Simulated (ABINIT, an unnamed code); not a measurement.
# Cu2WS4 (P-42m): G0W0 on several meshes in ABINIT

Aim: the GW shift of Cu2WS4 (P-42m) against the k mesh.

Main program and level: ABINIT 10.8.3; LDA and many-body steps on it, plane waves.

In doubt: a PseudoDojo file used here is known to give poor structures and forces, which bears on pressures, cells, forces and phonons.

## (1) Starting point

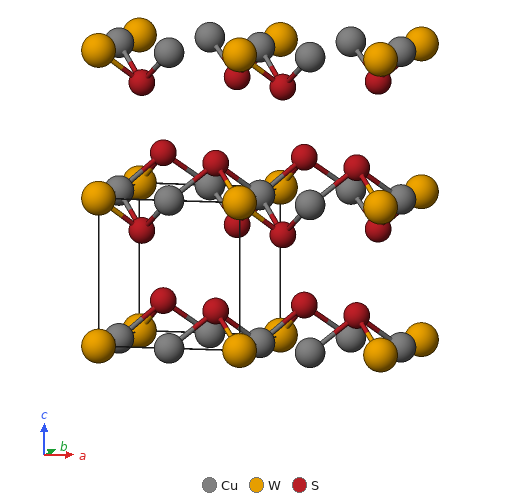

Start, viewed slightly off an axis; copper grey, tungsten orange, sulfur red. 2×1×2 cells are drawn. Bonds to atoms that aren't drawn are left out. Some periodic images of atoms are drawn too.

As a file:

```cif
data_structure
_symmetry_space_group_name_H-M 'P 1'
_symmetry_Int_Tables_number 1
_cell_length_a 5.4140
_cell_length_b 5.4140
_cell_length_c 5.4839
_cell_angle_alpha 90.000
_cell_angle_beta 90.000
_cell_angle_gamma 90.000
_cell_volume 160.74
loop_
_atom_site_label
_atom_site_type_symbol
_atom_site_fract_x
_atom_site_fract_y
_atom_site_fract_z
_atom_site_occupancy
Cu1 Cu 0.00000 0.50000 0.00000 1
Cu2 Cu 0.50000 0.00000 0.00000 1
W3 W 0.00000 0.00000 0.00000 1
S4 S 0.23815 0.76185 0.23519 1
S5 S 0.76185 0.76185 0.76481 1
S6 S 0.23815 0.23815 0.76481 1
S7 S 0.76185 0.23815 0.23519 1
```

The cell and positions are those that the Materials Project relaxed with its own functionals (PBE, PBE+U or r2SCAN), kept fixed. Spin-orbit coupling is left out unless a step names it.

## (2) Empty states on the mesh, 2×2×2 mesh, 403 bands

This step: ABINIT 10.8.3; DFT, LDA, plane waves, norm-conserving pseudopotentials.

The sums over transitions need many empty states on a uniform mesh; this step solves for them.

The input, run.abi:

```
acell 3*1.0 Angstrom
rprim 
  5.414008660000 0.000000000000 0.000000000000
  0.000000000000 5.414008660000 0.000000000000
  0.000000000000 0.000000000000 5.483928590000
ntypat 3
znucl 29 74 16
natom 7
typat 1 1 2 3 3 3 3
xred 
  0.000000000000 0.500000000000 0.000000000000
  0.500000000000 0.000000000000 0.000000000000
  0.000000000000 0.000000000000 0.000000000000
  0.238152940000 0.761847060000 0.235190380000
  0.761847060000 0.761847060000 0.764809620000
  0.238152940000 0.238152940000 0.764809620000
  0.761847060000 0.238152940000 0.235190380000
pp_dirpath "pseudos"
pseudos "Cu.upf, W.upf, S.upf"
ecut 38
ngkpt 2 2 2
nshiftk 1
shiftk 0 0 0
kptopt 1
chksymbreak 0
iscf -2
irdden 1
istwfk *1
nband 403
nbdbuf 36
tolwfr 1e-09
nstep 60
prtvol 0
indata_prefix "in"
outdata_prefix "out"
tmpdata_prefix "tmp"
```

On the command line:

```
> OMP_NUM_THREADS=1 mpirun -n 4 abinit run.abi > log
```

Numbers of over 12 decimals in the logs are rounded to 6 here.

The log of the run:

```text
.Version 10.8.3 of ABINIT. v10.8.2 released Aug 2026.

 Symmetries : space group P-4 2 m (#111); Bravais tP (primitive tetrag.)
[... echo of the input left out ...]
== DATASET  1 ==================================================================
-   mpi_nproc: 4, omp_nthreads: 1 (-1 if OMP is not activated)

--- !DatasetInfo
iteration_state: {dtset: 1, }
dimensions: {natom: 7, nkpt: 6, mband: 403, nsppol: 1, nspinor: 1, nspden: 1, mpw: 12168, }
cutoff_energies: {ecut:  38.0, pawecutdg:  -1.0, }
[...]
3.40816    3.41433    3.41433    3.41731    3.44413    3.44428    3.44440    3.45246
   3.45531    3.45533    3.45592    3.46407    3.48025    3.48034    3.49878    3.50003
   3.52530    3.52769    3.54475
 prteigrs : prtvol=0 or 1, do not print more k-points.

== END DATASET(S) ==============================================================
================================================================================

 -outvars: echo values of variables after computation  --------
            nband         403
             nkpt           6
          spgroup         111
 [... the other variables as echoed above ...]

 Calculation completed.
```

Elapsed: 13 min, on 4 MPI ranks of Intel Xeon 6975P-C (Granite Rapids), shared host; peak memory 0.88 GiB.

Numbers from this step:

* gap: 1.373 eV
* k of the valence top: 0.5, 0.5, 0.5
* k of the conduction bottom: 0.5, 0, 0
* least direct gap: 1.735 eV
* k points computed: 6
* lowest point of the top converged band, above the valence top: 85.3806 eV

On this mesh the gap is 1.373 eV.

The density comes from a self-consistent run that is not shown.

## (3) Screening, 2×2×2 mesh, 172 bands, screening to 141.5 eV

The RPA dielectric matrix is built and inverted for each q.

This step: RPA screening on LDA, plane waves, norm-conserving pseudopotentials.

run.abi: that of step 2 with these lines changed.

```diff
@@ -25,10 +25,11 @@
 chksymbreak 0
-iscf -2
-irdden 1
 istwfk *1
-nband 403
-nbdbuf 36
-tolwfr 1e-09
-nstep 60
-prtvol 0
+occopt 1
+irdwfk 1
+optdriver 3
+nband 172
+ecuteps 5.2
+inclvkb 2
+awtr 1
+symchi 1
 indata_prefix "in"
```

The log of the run:

```text
.Version 10.8.3 of ABINIT. v10.8.2 released Aug 2026.

 Symmetries : space group P-4 2 m (#111); Bravais tP (primitive tetrag.)
[... echo of the input left out ...]
== DATASET  1 ==================================================================
-   mpi_nproc: 4, omp_nthreads: 1 (-1 if OMP is not activated)

--- !DatasetInfo
iteration_state: {dtset: 1, }
dimensions: {natom: 7, nkpt: 6, mband: 172, nsppol: 1, nspinor: 1, nspden: 1, mpw: 12168, }
cutoff_energies: {ecut:  38.0, pawecutdg:  -1.0, }
electrons: {nelect:   7.60000000E+01, charge:   0.00000000E+00, occopt:   1.00000000E+00, tsmear:   1.00000000E-02, }

 SCREENING: Calculation of the susceptibility and dielectric matrices

 Based on a program developped by R.W. Godby, V. Olevano, G. Onida, and L. Reining.
 Incorporated in ABINIT by V. Olevano, G.-M. Rignanese, and M. Torrent.
.Using double precision arithmetic ; gwpc =  8

[... cell and pseudopotentials left out ...]
--------------------------------------------------------------------------------

 ==== K-mesh for the wavefunctions ====
 Number of points in the irreducible wedge :     6
[... list of points left out ...]
 Together with  8 symmetry operations and time-reversal symmetry
 yields     8 points in the full Brillouin Zone.

 ==== Q-mesh for the screening function ====
 Number of points in the irreducible wedge :     6
[... list of points left out ...]
 Together with  8 symmetry operations and time-reversal symmetry
 yields     8 points in the full Brillouin Zone.

 setmesh: FFT mesh size selected  =    40x   40x   40
          total number of points  =        64000

 vcoul_init : cutoff-mode = AUXILIARY_FUNCTION
 q-points for optical limit:   1
     1)      0.000010    0.000020    0.000030

- screening: taking advantage of time-reversal symmetry
- Maximum band index for partially occupied states nbvw = 38
- Remaining bands to be divided among processors   nbcw = 134
- Number of bands treated by each node ~33

 Number of electrons calculated from density =   76.0000; Expected =   76.0000
 average of density, n =  0.070063
 r_s =    1.5048
 omega_plasma =   25.5328 [eV]

 calculating chi0 at frequencies [eV] :
  1    0.000000E+00    0.000000E+00
  2    0.000000E+00    2.553285E+01

--------------------------------------------------------------------------------
  q-point number  1        q = ( 0.000000, 0.000000, 0.000000) [r.l.u.]
--------------------------------------------------------------------------------
[... chi0 elements left out ...]
 For q-point:  0.000010 0.000020 0.000030
  dielectric constant =   4.9426
  dielectric constant without local fields =   7.3640

  Average fulfillment of the sum rule on Im[epsilon] for q-point    1 :     45.90  [%]
[... wings left out ...]
  q-point number  2        q = ( 0.500000, 0.000000, 0.000000) [r.l.u.]
--------------------------------------------------------------------------------
[... chi0 elements left out ...]
  Average fulfillment of the sum rule on Im[epsilon] for q-point    2 :     50.32  [%]

 [... 4 further q-points ...]
```

Run time: 2.9 min. Hardware: 4 MPI ranks; peak memory 3 GiB; 11 min of CPU time.

Numbers from this step:

* ε∞ with local fields, on this mesh, along the program's q direction: 4.943
* the same without local fields: 7.364
* plasma frequency: 25.53 eV
* plane waves in the screening matrix: 619

Local fields lower ε∞ by 33 %. On a Γ-centred mesh this coarse the value itself is usually too large, while a short band sum pulls it down.

## (4) 2×2×2

The self-energy is evaluated for the states that the input lists, and the levels follow from it, in one-shot runs by the linearised quasiparticle equation.

This step: G0W0 on LDA, plane waves, norm-conserving pseudopotentials.

run.abi: that of step 3 with these lines changed.

```diff
@@ -28,8 +28,19 @@
 irdwfk 1
-optdriver 3
+optdriver 4
 nband 172
+gwcalctyp 0
+ecutsigx 38
+symsigma 1
+nkptgw 3
+kptgw 
+  0.5000000000 0.5000000000 0.5000000000
+  0.5000000000 0.0000000000 0.0000000000
+  0.0000000000 0.0000000000 0.0000000000
+bdgw 
+  36 40
+  37 40
+  36 40
 ecuteps 5.2
-inclvkb 2
-awtr 1
-symchi 1
+irdscr 1
+ppmodel 1
 indata_prefix "in"
```

The log of the run:

```text
.Version 10.8.3 of ABINIT. v10.8.2 released Aug 2026.

 Symmetries : space group P-4 2 m (#111); Bravais tP (primitive tetrag.)
[... echo of the input left out ...]
== DATASET  1 ==================================================================
-   mpi_nproc: 4, omp_nthreads: 1 (-1 if OMP is not activated)

--- !DatasetInfo
iteration_state: {dtset: 1, }
dimensions: {natom: 7, nkpt: 6, mband: 172, nsppol: 1, nspinor: 1, nspden: 1, mpw: 12168, }
cutoff_energies: {ecut:  38.0, pawecutdg:  -1.0, }
electrons: {nelect:   7.60000000E+01, charge:   0.00000000E+00, occopt:   1.00000000E+00, tsmear:   1.00000000E-02, }

 SIGMA: Calculation of the GW corrections

 Based on a program developped by R.W. Godby, V. Olevano, G. Onida, and L. Reining.
 Incorporated in ABINIT by V. Olevano, G.-M. Rignanese, and M. Torrent.
.Using double precision arithmetic ; gwpc =  8

[... cell and pseudopotentials left out ...]
--------------------------------------------------------------------------------

 ==== K-mesh for the wavefunctions ====
 Number of points in the irreducible wedge :     6
[... list of points left out ...]
 Together with  8 symmetry operations and time-reversal symmetry
 yields     8 points in the full Brillouin Zone.

 ==== Q-mesh for screening function ====
 Number of points in the irreducible wedge :     6
[... list of points left out ...]
 Together with  8 symmetry operations and time-reversal symmetry
 yields     8 points in the full Brillouin Zone.

 vcoul_init : cutoff-mode = AUXILIARY_FUNCTION
 q-points for optical limit:   1
     1)      0.000010    0.000020    0.000030
 setmesh: FFT mesh size selected  =    60x   60x   60
          total number of points  =       216000

 Number of electrons calculated from density =   76.0000; Expected =   76.0000
 average of density, n =  0.070063
 r_s =    1.5048
 omega_plasma =   25.5328 [eV]

 === KS Band Gaps ===
  >>>> For spin  1
   Minimum direct gap =   1.7352 [eV], located at k-point      :   0.5000  0.0000  0.0000
   Fundamental gap    =   1.3733 [eV], Top of valence bands at :   0.5000  0.5000  0.5000
                                       Bottom of conduction at :   0.5000  0.0000  0.0000
 SIGMA fundamental parameters:
 PLASMON POLE MODEL  1
 number of plane-waves for SigmaX                12149
 number of plane-waves for SigmaC and W            619
 number of plane-waves for wavefunctions         12149
 number of bands                                   172
 number of independent spin polarizations            1
 number of spinorial components                      1
 number of k-points in IBZ                           6
 number of q-points in IBZ                           6
 number of symmetry operations                       8
 number of k-points in BZ                            8
 number of q-points in BZ                            8
 number of frequencies for dSigma/dE                 9
 frequency step for dSigma/dE [eV]                0.25
 number of omega for Sigma on real axis              0
 max omega for Sigma on real axis  [eV]           0.00
 zcut for avoiding poles [eV]                     0.10

 EPSILON^-1 parameters (SCR file):
 dimension of the eps^-1 matrix on file            619
 dimension of the eps^-1 matrix used               619
 number of plane-waves for wavefunctions         12149
 number of bands                                   172
 number of q-points in IBZ                           6
 number of frequencies                               2
 number of real frequencies                          1
 number of imag frequencies                          1

 matrix elements of self-energy operator (all in [eV])

 Perturbative Calculation

--- !SelfEnergy_ee
iteration_state: {dtset: 1, }
kpoint     : [   0.500,    0.500,    0.500, ]
spin       : 1
KS_gap     :    2.184
QP_gap     :    3.523
Delta_QP_KS:    1.340
data: !SigmaeeData |
     Band     E0 <VxcDFT>   SigX SigC(E0)      Z dSigC/dE  Sig(E)    E-E0       E
       36   3.515 -19.428 -23.314   3.564   0.756  -0.323 -19.671  -0.243   3.271
       37   3.515 -19.428 -23.314   3.564   0.756  -0.323 -19.671  -0.243   3.271
       38   3.524 -21.296 -25.545   4.024   0.753  -0.328 -21.465  -0.169   3.354
       39   5.707 -17.164 -13.204  -2.456   0.778  -0.285 -15.994   1.170   6.878
       40   5.717 -15.565 -11.200  -2.840   0.781  -0.281 -14.374   1.190   6.908

--- !SelfEnergy_ee
iteration_state: {dtset: 1, }
kpoint     : [   0.500,    0.000,    0.000, ]
spin       : 1
KS_gap     :    1.735
QP_gap     :    3.164
Delta_QP_KS:    1.429
data: !SigmaeeData |
     Band     E0 <VxcDFT>   SigX SigC(E0)      Z dSigC/dE  Sig(E)    E-E0       E
       37   3.056 -20.041 -24.382   4.052   0.752  -0.329 -20.258  -0.217   2.839
[...]
--- !SelfEnergy_ee
iteration_state: {dtset: 1, }
kpoint     : [   0.000,    0.000,    0.000, ]
spin       : 1
KS_gap     :    1.966
QP_gap     :    3.422
Delta_QP_KS:    1.455
data: !SigmaeeData |
     Band     E0 <VxcDFT>   SigX SigC(E0)      Z dSigC/dE  Sig(E)    E-E0       E
[...]
38   3.097 -21.749 -26.254   4.364   0.748  -0.337 -21.854  -0.106   2.991
       39   5.063 -17.274 -12.934  -2.614   0.782  -0.279 -15.925   1.349   6.413
       40   5.239 -19.478 -15.276  -2.366   0.777  -0.286 -18.050   1.427   6.666

== END DATASET(S) ==============================================================
================================================================================

 -outvars: echo values of variables after computation  --------
           etotal      0.0000000000E+00
            nband         172
             nkpt           6
          spgroup         111
 [... the other variables as echoed above ...]

 Calculation completed.
```

Elapsed: 55 s, on 4 MPI ranks; peak memory 2.2 GiB; 3.6 min of CPU time.

This step gave:

* G0W0 gap on the points computed: 2.716 eV
* starting gap on the mesh: 1.373 eV
* k of the valence top: 0.5, 0.5, 0.5
* k of the conduction bottom: 0.5, 0, 0
* Z at the valence top: 0.753
* Z at the conduction bottom: 0.785
* least direct G0W0 gap on the computed points: 3.164 eV

The gap on the mesh goes from 1.37 eV to 2.72 eV, a correction of +1.34 eV.

## (5) Empty states on the mesh, 4×4×4 mesh, 188 bands

This step: DFT, LDA, plane waves, norm-conserving pseudopotentials.

run.abi: that of step 4 with these lines changed.

```diff
@@ -20,3 +20,3 @@
 ecut 38
-ngkpt 2 2 2
+ngkpt 4 4 4
 nshiftk 1
@@ -25,22 +25,10 @@
 chksymbreak 0
+iscf -2
+irdden 1
 istwfk *1
-occopt 1
-irdwfk 1
-optdriver 4
-nband 172
-gwcalctyp 0
-ecutsigx 38
-symsigma 1
-nkptgw 3
-kptgw 
-  0.5000000000 0.5000000000 0.5000000000
-  0.5000000000 0.0000000000 0.0000000000
-  0.0000000000 0.0000000000 0.0000000000
-bdgw 
-  36 40
-  37 40
-  36 40
-ecuteps 5.2
-irdscr 1
-ppmodel 1
+nband 188
+nbdbuf 16
+tolwfr 1e-09
+nstep 60
+prtvol 0
 indata_prefix "in"
```

The log of the run:

```text
.Version 10.8.3 of ABINIT. v10.8.2 released Aug 2026.

 Symmetries : space group P-4 2 m (#111); Bravais tP (primitive tetrag.)
[... echo of the input left out ...]
== DATASET  1 ==================================================================
-   mpi_nproc: 4, omp_nthreads: 1 (-1 if OMP is not activated)

--- !DatasetInfo
iteration_state: {dtset: 1, }
dimensions: {natom: 7, nkpt: 18, mband: 188, nsppol: 1, nspinor: 1, nspden: 1, mpw: 12168, }
cutoff_energies: {ecut:  38.0, pawecutdg:  -1.0, }
[...]
1.76006    1.76006    1.80451    1.80779    1.81116    1.81262    1.82149    1.82149
   1.84329    1.84329    1.85905    1.86005    1.86005    1.86563    1.86623    1.87074
   1.87211    1.87211    1.90677    1.90818
 prteigrs : prtvol=0 or 1, do not print more k-points.

== END DATASET(S) ==============================================================
================================================================================

 -outvars: echo values of variables after computation  --------
            nband         188
             nkpt          18
          spgroup         111
 [... the other variables as echoed above ...]

 Calculation completed.
```

Elapsed: 6.9 min, on 4 MPI ranks; peak memory 1 GiB; 28 min of CPU time.

This step gave:

- gap: 1.373 eV
- k of the valence top: 0.5, 0.5, 0.5
- k of the conduction bottom: 0.5, 0, 0
- least direct gap: 1.735 eV
- k points computed: 18
- lowest point of the top converged band, above the valence top: 44.42 eV

On this mesh the gap is 1.373 eV.

## (6) Screening, 4×4×4 mesh, 172 bands, screening to 141.5 eV

This step: RPA screening on LDA, plane waves, norm-conserving pseudopotentials.

run.abi: that of step 5 with these lines changed.

```diff
@@ -25,10 +25,11 @@
 chksymbreak 0
-iscf -2
-irdden 1
 istwfk *1
-nband 188
-nbdbuf 16
-tolwfr 1e-09
-nstep 60
-prtvol 0
+occopt 1
+irdwfk 1
+optdriver 3
+nband 172
+ecuteps 5.2
+inclvkb 2
+awtr 1
+symchi 1
 indata_prefix "in"
```

The log of the run:

```text
.Version 10.8.3 of ABINIT. v10.8.2 released Aug 2026.

 Symmetries : space group P-4 2 m (#111); Bravais tP (primitive tetrag.)
[... echo of the input left out ...]
== DATASET  1 ==================================================================
-   mpi_nproc: 4, omp_nthreads: 1 (-1 if OMP is not activated)

--- !DatasetInfo
iteration_state: {dtset: 1, }
dimensions: {natom: 7, nkpt: 18, mband: 172, nsppol: 1, nspinor: 1, nspden: 1, mpw: 12168, }
cutoff_energies: {ecut:  38.0, pawecutdg:  -1.0, }
electrons: {nelect:   7.60000000E+01, charge:   0.00000000E+00, occopt:   1.00000000E+00, tsmear:   1.00000000E-02, }

 SCREENING: Calculation of the susceptibility and dielectric matrices

 Based on a program developped by R.W. Godby, V. Olevano, G. Onida, and L. Reining.
 Incorporated in ABINIT by V. Olevano, G.-M. Rignanese, and M. Torrent.
.Using double precision arithmetic ; gwpc =  8

[... cell and pseudopotentials left out ...]
--------------------------------------------------------------------------------

 ==== K-mesh for the wavefunctions ====
 Number of points in the irreducible wedge :    18
[... list of points left out ...]
 Together with  8 symmetry operations and time-reversal symmetry
 yields    64 points in the full Brillouin Zone.

 ==== Q-mesh for the screening function ====
 Number of points in the irreducible wedge :    18
[... list of points left out ...]
 Together with  8 symmetry operations and time-reversal symmetry
 yields    64 points in the full Brillouin Zone.

 setmesh: FFT mesh size selected  =    40x   40x   40
          total number of points  =        64000

 vcoul_init : cutoff-mode = AUXILIARY_FUNCTION
 q-points for optical limit:   1
     1)      0.000010    0.000020    0.000030

- screening: taking advantage of time-reversal symmetry
- Maximum band index for partially occupied states nbvw = 38
- Remaining bands to be divided among processors   nbcw = 134
- Number of bands treated by each node ~33

 Number of electrons calculated from density =   76.0000; Expected =   76.0000
 average of density, n =  0.070063
 r_s =    1.5048
 omega_plasma =   25.5328 [eV]

 calculating chi0 at frequencies [eV] :
  1    0.000000E+00    0.000000E+00
  2    0.000000E+00    2.553285E+01

--------------------------------------------------------------------------------
  q-point number  1        q = ( 0.000000, 0.000000, 0.000000) [r.l.u.]
--------------------------------------------------------------------------------
[... chi0 elements left out ...]
 For q-point:  0.000010 0.000020 0.000030
  dielectric constant =   4.7417
  dielectric constant without local fields =   7.0944

  Average fulfillment of the sum rule on Im[epsilon] for q-point    1 :     45.89  [%]
[... wings left out ...]
  q-point number  2        q = ( 0.250000, 0.000000, 0.000000) [r.l.u.]
--------------------------------------------------------------------------------
[... chi0 elements left out ...]
  Average fulfillment of the sum rule on Im[epsilon] for q-point    2 :     53.68  [%]

 [... 16 further q-points ...]
```

Run time: 22 min. Hardware: 4 MPI ranks; peak memory 7 GiB.

This step gave:

- ε∞ with local fields, on this mesh, along the program's q direction: 4.742
- the same without local fields: 7.094
- plasma frequency: 25.53 eV
- plane waves in the screening matrix: 619

[end of part 1 of 2]

[Paths, hosts, dates, memory and timing lines, banners, echoed tables and standing remarks are left out of the program output.]

[Logs are printed without paths, hosts, clocks, repeated set-up lines and the standing remarks that a program may print on its own settings, such as how far it seeks lower states.]

[Runs of the session that timed out or met a known fault of the program may be left out.]

[Hosts, paths, dates, database ids (printed as entryN), source tags and the programs' standing remarks are cut or masked in the printed files.]

[G0W0 gaps are taken among the corrected bands and points alone; a level outside them can change the order at an edge.]

[Where the unnamed code stands beside ABINIT at settings called matched, ABINIT's density can come from a denser mesh and the files from another edition; pairs whose starting gaps differed by over 0.03 eV were left out, so agreement reads better than it is.]
